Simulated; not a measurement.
# The substitutional impurity Cl_S in ZnS (F-43m) at charge −1

How does the lattice of ZnS (F-43m) respond to Cl_S at charge −1, and which states lie at the filling edge? The model is a cell of 54 host atoms with 1 S taken out and 1 Cl put in.

Program: an electronic-structure code. Level of theory: plane-wave PAW DFT, r2SCAN; relaxation and single points of a defect supercell at fixed charge in a uniform background. Results are calculated unless marked as measured.

## Step 1: Set-up

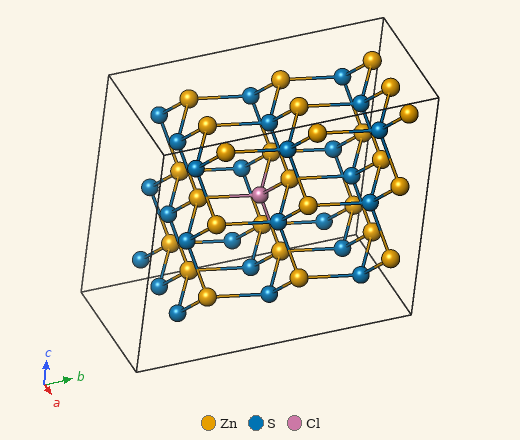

The cell as given, slightly off an axis (zinc orange, sulfur blue, chlorine pink).

The cell holds 54 atoms: 27 Zn, 26 S and 1 Cl. Cell: a = 11.435 Å, b = 11.435 Å, c = 11.435 Å, α = 60.0°, β = 60.0°, γ = 60.0°. It derives from ZnS (space group F-43m). Nearest the centre at fractional (0.250, 0.583, 0.583): Cl10 at 0.00 Å, Zn35 at 2.33 Å, Zn17 at 2.33 Å, Zn29 at 2.33 Å, Zn33 at 2.33 Å, S16 at 3.81 Å, S12 at 3.81 Å, S52 at 3.81 Å. The cell carries charge −1.

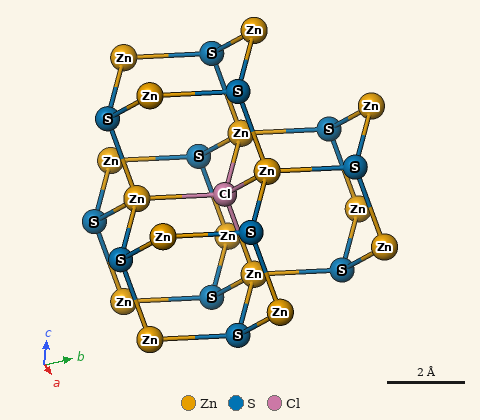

The atoms within 5 Å of the centre.

As a file:

```xyz
54
Lattice="0.0000 8.0855 8.0855 8.0855 0.0000 8.0855 8.0855 8.0855 0.0000" Properties=species:S:1:pos:R:3 pbc="T T T"
Zn    0.0000    0.0000    0.0000
S     4.0427    4.0427    4.0427
Zn    2.6952    2.6952    0.0000
S     6.7379    6.7379    4.0427
Zn    5.3903    5.3903    0.0000
S     9.4331    9.4331    4.0427
Zn    2.6952    0.0000    2.6952
S     6.7379    4.0427    6.7379
Zn    5.3903    2.6952    2.6952
Cl    9.4331    6.7379    6.7379
Zn    8.0855    5.3903    2.6952
S    12.1282    9.4331    6.7379
Zn    5.3903    0.0000    5.3903
S     9.4331    4.0427    9.4331
Zn    8.0855    2.6952    5.3903
S    12.1282    6.7379    9.4331
Zn   10.7806    5.3903    5.3903
S    14.8234    9.4331    9.4331
Zn    0.0000    2.6952    2.6952
S     4.0427    6.7379    6.7379
Zn    2.6952    5.3903    2.6952
S     6.7379    9.4331    6.7379
Zn    5.3903    8.0855    2.6952
S     9.4331   12.1282    6.7379
Zn    2.6952    2.6952    5.3903
S     6.7379    6.7379    9.4331
Zn    5.3903    5.3903    5.3903
S     9.4331    9.4331    9.4331
Zn    8.0855    8.0855    5.3903
S    12.1282   12.1282    9.4331
Zn    5.3903    2.6952    8.0855
S     9.4331    6.7379   12.1282
Zn    8.0855    5.3903    8.0855
S    12.1282    9.4331   12.1282
Zn   10.7806    8.0855    8.0855
S    14.8234   12.1282   12.1282
Zn    0.0000    5.3903    5.3903
S     4.0427    9.4331    9.4331
Zn    2.6952    8.0855    5.3903
S     6.7379   12.1282    9.4331
Zn    5.3903   10.7806    5.3903
S     9.4331   14.8234    9.4331
Zn    2.6952    5.3903    8.0855
S     6.7379    9.4331   12.1282
Zn    5.3903    8.0855    8.0855
S     9.4331   12.1282   12.1282
Zn    8.0855   10.7806    8.0855
S    12.1282   14.8234   12.1282
Zn    5.3903    5.3903   10.7806
S     9.4331    9.4331   14.8234
Zn    8.0855    8.0855   10.7806
S    12.1282   12.1282   14.8234
Zn   10.7806   10.7806   10.7806
S    14.8234   14.8234   14.8234
```

Known beforehand: the electronic dielectric constant, 6.09, and the static one, 9.21, computed on the host (DFPT, PBEsol, on the r2SCAN cell), and a cell off the functional's own equilibrium shifts the ionic part.

The cell's shortest repeat is 11.4 Å.

## Step 2: Relaxing the atoms, r2SCAN

Random displacements of about 0.05 Å break the site symmetry at the start, so that the relaxation can reach a distorted minimum if there is one. Forces are taken at one point at (¼, ¼, ¼). The cell holds 1 electron more than the neutral one, with a uniform background that keeps it neutral on the whole.

Input file qm1.relax/input.yaml:

```yaml
crystal:
  lattice:
    - [0.0, 2.69516123, 2.69516123]
    - [2.69516123, 0.0, 2.69516123]
    - [2.69516123, 2.69516123, 0.0]
  atoms:
    - { symbol: Zn, position: [0.0, 0.0, 0.0] }
    - { symbol: S, position: [0.75, 0.75, 0.75] }
  supercell: [3, 3, 3]
  defects: [{ substitution: { at: 9, symbol: Cl } }]
total_charge: -1
basis:
  ecutwfc: 500
  xc_grid: 2
hamiltonian:
  xc: r2scan
  pseudopotentials: { kind: paw, paw: { folder: soft_1 } }
kpoints:
  mp_grid: { grid: [1, 1, 1], shift: [0.25, 0.25, 0.25] }
scf:
  occupations: { method: fixed }
  max_iter: 100
output:
  forces: true
  charged_corrections: { epsilon: 6.09, static_epsilon: 9.21 }
relax:
  f_tol: 0.02
  max_steps: 80
  random_displacement: { amplitude: 0.05, seed: 7726 }
checkpoint:
  write: "../qm1.relax.run"
  compress: false
  write_wavefunctions: true
  write_every: 100000
```

On the command line:

```console
dft run input.yaml --threads 4 --pin off --max-ram 15073MiB --backend cpu --events-out ev --progress --plain --runs-dir out
```

Numbers of over 12 decimals in the logs are rounded to 6 here.

The program printed:

```text
[... repeated set-up lines and file paths are left out, and long positions are rounded to six places ...]
Engine: dft, aarch64-unknown-linux-gnu
Pseudopotentials: kind: paw
Pseudopotential: Zn, paw, valence charge 12, recommended cutoff 500 eV (meta_gga), soft_1/Zn.paw
Pseudopotential: S, paw, valence charge 6, recommended cutoff 500 eV (meta_gga), soft_1/S.paw
Pseudopotential: Cl, paw, valence charge 7, recommended cutoff 500 eV (meta_gga), soft_1/Cl.paw
Functional definition: r2SCAN
  parameter k0 = 0.174
  parameter k1 = 0.065
  parameter a1 = 4.9479
  exchange = r2scan_x(k0 = k0, k1 = k1, a1 = a1)
  correlation = r2scan_c
Crystal: 54 atoms, lattice volume = 1057.178 Å³
Basis set: ecut = 500 eV, 26813 PW (Γ), exchange–correlation on 180×180×180 points (8 copies of the dense FFT grid, shifted against one another)
Bands: 298, of which v1, the nominal top of the filled ones, is band 244 counted from 1 (243 counted from 0)
Symmetry: 1 space group operations
k-points: 1
Non-local potential: Zn, projectors of the file, l = 0: 2, l = 1: 2, l = 2: 3, l = 3: 1
Non-local potential: S, projectors of the file, l = 0: 2, l = 1: 2, l = 2: 1
Non-local potential: Cl, projectors of the file, l = 0: 2, l = 1: 2, l = 2: 1
PAW form: soft (Blöchl's): semilocal exchange-correlation on the pseudo side does not see the compensation charge
PAW frozen core: Zn, regenerated for the run's functional (the file was generated under x = pbe(κ = 0.804, μ = 0.219515), c = pbe(β = 0.066725))
PAW frozen core: S, regenerated for the run's functional (the file was generated under x = pbe(κ = 0.804, μ = 0.219515), c = pbe(β = 0.066725))
PAW frozen core: Cl, regenerated for the run's functional (the file was generated under x = pbe(κ = 0.804, μ = 0.219515), c = pbe(β = 0.066725))
PAW one-centre angular grid: Zn, 590 points (default); XC on 160 Gauss nodes
PAW one-centre angular grid: S, 302 points (default); XC on 160 Gauss nodes
PAW one-centre angular grid: Cl, 302 points (default); XC on 160 Gauss nodes
Initial density: superposition of atomic densities (chi_scale 0.1, normalization cell, long waves kept (reshape's long-wave potential 0.23 eV rms))
Initial wavefunctions: pseudopotential atomic-orbital guess
Functional: x = r2scan, c = r2scan; τ floored in thin density (d = 2e-4 eV/Å³)
SCF iter   1: F=—  HF=-114471.100269 eV  |F-HF|=—  |Δ(HF+E_count)|=         —  Δρ=4.89e-2  dr2=2.52e1  dr2_τ=5.44e-1  ethr=3.10e-3  ⟨swp⟩=5.0  Hψ=1093  notcnv=0  defer=49
preconditioner: auto → Resta (q_TF=auto, 2.398 Å⁻¹)  ε∞=5.5  [insulator: Δε(μ)=0.769 eV  Ē_g=11.853 eV  n_scr=258 (ndim 8)  ℏωp=25.2 eV  f_vac=0.000  ε∞_Penn≈5.5]
SCF iter   2: F=—  HF=-114467.677688 eV  |F-HF|=—  |Δ(HF+E_count)|=    3.42e0  Δρ=1.88e-2  dr2=5.36e0  dr2_τ=7.28e-2  ethr=3.10e-3  ⟨swp⟩=3.0  Hψ=584  notcnv=0  defer=47
SCF iter   3: F=—  HF=-114467.382824 eV  |F-HF|=—  |Δ(HF+E_count)|=   2.95e-1  Δρ=1.33e-2  dr2=1.24e0  dr2_τ=1.76e-2  ethr=1.10e-3  ⟨swp⟩=4.0  Hψ=479  notcnv=0  defer=52
SCF iter   4: F=—  HF=-114467.112564 eV  |F-HF|=—  |Δ(HF+E_count)|=   2.70e-1  Δρ=3.87e-3  dr2=1.50e-1  dr2_τ=3.37e-3  ethr=2.55e-4  ⟨swp⟩=4.0  Hψ=557  notcnv=0  defer=51
SCF iter   5: F=—  HF=-114467.135482 eV  |F-HF|=—  |Δ(HF+E_count)|=   2.29e-2  Δρ=8.95e-4  dr2=1.32e-2  dr2_τ=5.86e-4  ethr=3.07e-5  ⟨swp⟩=3.0  Hψ=574  notcnv=0  defer=52
SCF iter   6: F=—  HF=-114467.136911 eV  |F-HF|=—  |Δ(HF+E_count)|=   1.43e-3  Δρ=2.95e-4  dr2=7.61e-4  dr2_τ=2.81e-5  ethr=2.71e-6  ⟨swp⟩=2.0  Hψ=495  notcnv=0  defer=52
SCF iter   7: F=—  HF=-114467.138127 eV  |F-HF|=—  |Δ(HF+E_count)|=   1.22e-3  Δρ=2.87e-4  dr2=4.88e-4  dr2_τ=4.88e-6  ethr=1.56e-7  ⟨swp⟩=2.0  Hψ=493  notcnv=0  defer=52
SCF iter   8: F=—  HF=-114467.137934 eV  |F-HF|=—  |Δ(HF+E_count)|=   1.93e-4  Δρ=9.63e-5  dr2=7.77e-5  dr2_τ=9.46e-7  ethr=1.00e-7  ⟨swp⟩=2.0  Hψ=466  notcnv=0  defer=52
SCF iter   9: F=-114467.137937 eV  HF=-114467.137937 eV  |F-HF|=2.97e-7  |Δ(HF+E_count)|=   2.54e-6  Δρ=2.13e-5  dr2=3.91e-6  dr2_τ=1.14e-7  ethr=2.05e-9  ⟨swp⟩=4.0  Hψ=1257  notcnv=0
SCF 1 converged in 9 iterations: F = -114467.137937 eV  dr2 = 3.91e-6
  greatest PAW one-centre occupation: 0.984 electrons in one spin orbital (limit 2), on the Zn atom at site 16 (counted from 0), in its partial waves of l = 2
relax step   1: F+E_penalty+E_count = -114467.13793680 eV  Δ(F+E_penalty+E_count) = +0.000e0 eV  max|allowed force component| = 9.463e-1 eV/Å  Δτ_max = 0.0000 Å  (9 SCF iters, dr2 threshold 1.00e-5 eV, accepted)
[... the SCF cycles and remarks between the steps are left out from here to the last step ...]
relax step   2: F+E_penalty+E_count = -114467.69113934 eV  Δ(F+E_penalty+E_count) = -5.532e-1 eV  max|allowed force component| = 5.641e-1 eV/Å  Δτ_max = 0.0734 Å  (6 SCF iters, dr2 threshold 5.60e-5 eV, accepted)
relax step   3: F+E_penalty+E_count = -114467.94957454 eV  Δ(F+E_penalty+E_count) = -2.584e-1 eV  max|allowed force component| = 5.753e-2 eV/Å  Δτ_max = 0.1254 Å  (6 SCF iters, dr2 threshold 1.99e-5 eV, accepted)
SCF iter   1: F=—  HF=-114467.942530 eV  |F-HF|=—  |Δ(HF+E_count)|=         —  Δρ=5.86e-4  dr2=3.24e-3  dr2_τ=9.78e-3  ethr=6.63e-6  ⟨swp⟩=6.0  Hψ=772  notcnv=0  defer=52
SCF iter   2: F=—  HF=-114467.951658 eV  |F-HF|=—  |Δ(HF+E_count)|=   9.13e-3  Δρ=2.81e-4  dr2=4.46e-4  dr2_τ=1.93e-5  ethr=6.64e-7  ⟨swp⟩=3.0  Hψ=575  notcnv=0  defer=52
SCF iter   3: F=—  HF=-114467.951724 eV  |F-HF|=—  |Δ(HF+E_count)|=   6.60e-5  Δρ=1.31e-4  dr2=1.15e-4  dr2_τ=1.88e-6  ethr=9.13e-8  ⟨swp⟩=2.0  Hψ=467  notcnv=0  defer=52
SCF iter   4: F=—  HF=-114467.951755 eV  |F-HF|=—  |Δ(HF+E_count)|=   3.06e-5  Δρ=7.24e-5  dr2=3.37e-5  dr2_τ=3.23e-7  ethr=2.35e-8  ⟨swp⟩=2.0  Hψ=494  notcnv=0  defer=48
SCF iter   5: F=—  HF=-114467.952395 eV  |F-HF|=—  |Δ(HF+E_count)|=   6.40e-4  Δρ=1.55e-5  dr2=4.65e-6  dr2_τ=5.69e-8  ethr=6.91e-9  ⟨swp⟩=2.0  Hψ=467  notcnv=0  defer=48
SCF iter   6: F=—  HF=-114467.952395 eV  |F-HF|=—  |Δ(HF+E_count)|=   1.65e-7  Δρ=4.16e-6  dr2=2.72e-7  dr2_τ=5.70e-9  ethr=9.52e-10  ⟨swp⟩=2.0  Hψ=494  notcnv=0  defer=48
SCF iter   7: F=-114467.952395 eV  HF=-114467.952395 eV  |F-HF|=9.95e-9  |Δ(HF+E_count)|=   7.26e-8  Δρ=1.30e-6  dr2=1.65e-8  dr2_τ=5.47e-10  ethr=2.05e-11  ⟨swp⟩=5.0  Hψ=1251  notcnv=0
SCF 4 converged in 7 iterations: F = -114467.952395 eV  dr2 = 1.65e-8
relax step   4: F+E_penalty+E_count = -114467.95239495 eV  Δ(F+E_penalty+E_count) = -2.820e-3 eV  max|allowed force component| = 1.984e-2 eV/Å  Δτ_max = 0.0148 Å  (7 SCF iters, accepted)
NSCF: frozen V_eff on 1 k-points
the band table was solved once a step of the walk had ended and its energy, with any forces and stress, was formed, with the checks that follow a solve (1334 applications of the Hamiltonian). They found nothing against the state; [...]
iter 1 solved again at ethr=3.41e-12 eV; its pass at ethr=3.10e-3 eV (dr2=1.66e-8 eV) is discarded
SCF iter   1: F=—  HF=-114467.952395 eV  |F-HF|=—  |Δ(HF+E_count)|=         —  Δρ=1.30e-6  dr2=1.65e-8  dr2_τ=5.46e-10  ethr=3.41e-12  ⟨swp⟩=2.0  Hψ=1072  notcnv=0
SCF iter   2: F=-114467.952395 eV  HF=-114467.952395 eV  |F-HF|=5.68e-10  |Δ(HF+E_count)|=   1.30e-9  Δρ=6.55e-7  dr2=5.25e-9  dr2_τ=7.72e-11  ethr=3.39e-12  ⟨swp⟩=3.0  Hψ=763  notcnv=0
SCF 5 converged in 2 iterations: F = -114467.952395 eV  dr2 = 5.25e-9
NSCF: frozen V_eff on 1 k-points
the band table was solved once a step of the walk had ended and its energy, with any forces and stress, was formed, with the checks that follow a solve (914 applications of the Hamiltonian). They found nothing against the state; [...]
SCF converged after 2 iterations
Free energy (F): -114467.952395 eV
Harris-Foulkes:  -114467.952395 eV  (|F-HF|=5.68e-10)
Internal energy: -114467.952395 eV  (E = F + TS)
E sigma→0 (E₀):  -114467.952395 eV
Fermi energy:    8.620154 eV
--- Per-component energies (eV) ---
  E_band       = -37.767787
  E_kinetic    = 6873.875702
  E_local      = -61392.751639  (includes V_loc(G=0)·N_el)
  E_nonlocal   = 23246.642349
  E_hartree    = 23471.522524
  E_xc         = -4187.949295
  E_vxc        = -3848.402198  (∫ρ·V_xc dr)
  E_paw        = -68452.550689  (= ΣΔE_a)
  E_vpaw       = -12047.713574  (= ΣTr[D̂ρ^β])
  E_aug_tail   = 0.001902  (compensation charges beyond the density's cutoff)
  E_vtau       = 187.529372  (kinetic-family band-sum trace: ∫τ·v_τ [+ j·A + Jᵃ·Aᵃ] dr)
  E_ewald      = -34018.822252
  E_core_change = -7.920997  (= ΣΔE_core)
  E_smearing   = -0.000000  (= −TS)
  E_closure    = -0.000000  (closes the sum)
  E_deformation_potential = -11.904379  (in the stress; not in F)
  Σ components = -114467.952395   (vs F -114467.952395, Δ=0.00e0)
--- Forces (eV/Å), atoms counted from 1 ---
  atom   1  Zn    -0.00147846     0.00166898    -0.00054148
  atom   2  S      0.00356526    -0.00006533     0.00005216
  [... 7 atoms left out ...]
  atom  10  Cl     0.00701140     0.00691197     0.00905913
  [... 1 atom left out ...]
  atom  12  S      0.00028837    -0.00182842     0.00279802
  [... 3 atoms left out ...]
  atom  16  S     -0.00539860     0.00030406    -0.00533822
  atom  17  Zn     0.00190493    -0.01120549    -0.01753401
  [... 10 atoms left out ...]
  atom  28  S     -0.00126704    -0.00311272    -0.00313343
  atom  29  Zn    -0.01982090    -0.00265337    -0.00887287
  [... 3 atoms left out ...]
  atom  33  Zn    -0.01338872    -0.01029277    -0.00047535
  [... 1 atom left out ...]
  atom  35  Zn     0.00439401     0.00050564     0.00719109
  [... 12 atoms left out ...]
  atom  48  S     -0.00198900    -0.00529207     0.00410830
  [... 3 atoms left out ...]
  atom  52  S     -0.00148881    -0.00032360     0.00169588
  [... 2 atoms left out ...]
  max |Σ_I F_I| component: 5.48e-4 eV/Å
--- Charged-cell corrections in eV (Makov–Payne, q = -1.000 e, ε = 9.210) ---
  F (periodic)     = -114467.952395  (uncorrected; the corrections below are reported, never added to it)
  E_corr1          = +0.221642  (monopole, q²α_M/2εL)
  F Makov-Payne    = -114467.730753  (F + E_corr1; no measured alignment; for a localised charge, not one spread in a band: unchecked)
  no potential alignment in this run, which stands beside a crystal: run the host's input off dft write-host-input, and read the two finished runs by dft place-levels (neither reads a slab, a wire or a sheet, whose cell leaves a vacuum)
--- Band table (eV) ---
  k-point 0: bands = ["-10.8096", "-8.0373", "-7.6668", "-7.4914", [... 290 left out ...] "12.8763", "12.8838", "12.8846", "12.9852"]
--- Relaxed structure (4 steps of the walk, 4 accepted, 0 SCFs on fresh bases) ---
  F+E_penalty+E_count = -114467.95239495 eV   max|allowed force component| = 1.984e-2 eV/Å
  atoms:
    - { symbol: Zn, position: [3.080320882551711e-5, -0.000449, -8.812191744419221e-6] }
    - { symbol: S, position: [0.249776, 0.250229, 0.250713] }
    [... 7 atoms left out ...]
    - { symbol: Cl, position: [0.250509, 0.583623, 0.584092] }
    [... 1 atom left out ...]
    - { symbol: S, position: [0.248850, 0.582102, 0.918975] }
    [... 3 atoms left out ...]
    - { symbol: S, position: [0.248965, 0.918403, 0.582592] }
    - { symbol: Zn, position: [-0.018446, 0.672837, 0.673057] }
    [... 10 atoms left out ...]
    - { symbol: S, position: [0.585321, 0.582084, 0.582612] }
    - { symbol: Zn, position: [0.339445, 0.314562, 0.673488] }
    [... 3 atoms left out ...]
    - { symbol: Zn, position: [0.339532, 0.672907, 0.314912] }
    [... 1 atom left out ...]
    - { symbol: Zn, position: [0.339724, 0.672732, 0.673417] }
    [... 12 atoms left out ...]
    - { symbol: S, position: [0.916961, 0.582343, 0.918634] }
    [... 3 atoms left out ...]
    - { symbol: S, position: [0.916905, 0.918294, 0.582743] }
    [... 2 atoms left out ...]
```

Run time: 2.7 min. Hardware: 4 threads of Arm Neoverse V1, shared host; peak memory 2.9 GiB.

Step by step:

| step | energy less that of the first step (eV) | largest force component (eV/Å) |
| --- | --- | --- |
| 1 | 0.0000 | 0.9463 |
| 2 | -0.5532 | 0.5641 |
| 3 | -0.8116 | 0.0575 |
| 4 | -0.8145 | 0.0198 |

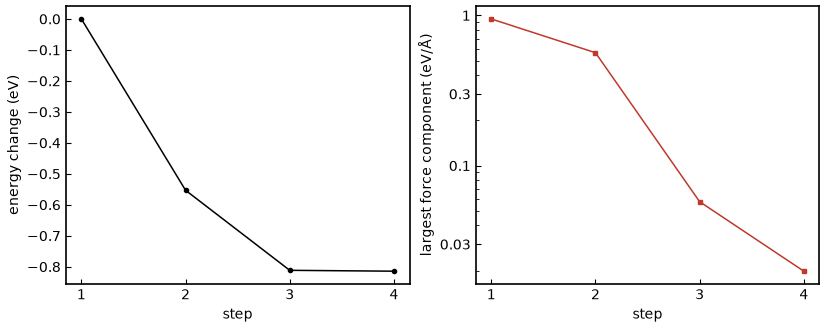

Energy and largest force along the relaxation.

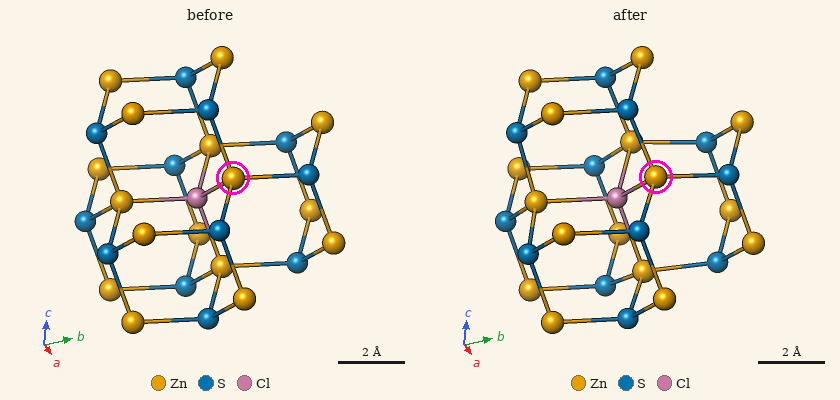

Before and after: the atoms that start within 5 Å of the centre. Zn35, which moves most, is ringed if it is among them.

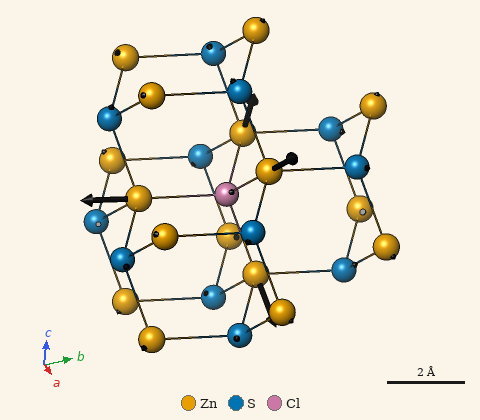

Displacements in the relaxation from the typed sites near the centre, exaggerated, the mean shift taken out; the longest in the cell stands for 0.18 Å.

The atoms that moved most (Å, from the sites as typed, ahead of the random displacement, the mean shift of all atoms taken out):

```csv
atom,dx,dy,dz,length
Zn35,0.102,0.104,0.103,0.179
Zn33,-0.100,-0.101,0.103,0.175
Zn29,-0.098,0.103,-0.100,0.174
Zn17,0.100,-0.099,-0.097,0.171
S28,-0.017,0.008,0.008,0.021
S12,0.007,0.008,-0.017,0.020
S6,0.018,0.007,-0.005,0.020
Zn3,-0.004,-0.019,-0.003,0.020
```

The largest force component ends at 0.0198 eV/Å, within the tolerance of 0.02 eV/Å. The energy fell by 0.81 eV, counted from the randomly displaced start.

Neighbours of Cl10 at the end:

| atom | distance (Å) |
| --- | --- |
| Zn35 | 2.499 |
| Zn17 | 2.511 |
| Zn29 | 2.512 |
| Zn33 | 2.513 |
| S16 | 3.811 |
| S12 | 3.811 |
| S28 | 3.811 |
| S22 | 3.819 |
| S26 | 3.820 |
| S48 | 3.820 |
| S6 | 3.820 |
| S52 | 3.821 |
| S14 | 3.821 |
| S4 | 3.826 |
| S8 | 3.826 |
| S46 | 3.826 |

(Continued in part 2 of 2.)

[Logs are printed without paths, hosts, clocks, repeated set-up lines and the standing remarks that a program may print on its own settings, such as how far it seeks lower states.]

[Hosts, paths, dates, database ids (printed as entryN), source tags and the programs' standing remarks are cut or masked in the printed files.]

[A defect's name tells the site on which it was built; relaxed atoms can leave that site.]

[For some hosts the program warned that the k-mesh of the response run may be too coarse for force constants and the static dielectric constant; such warnings are not shown here.]
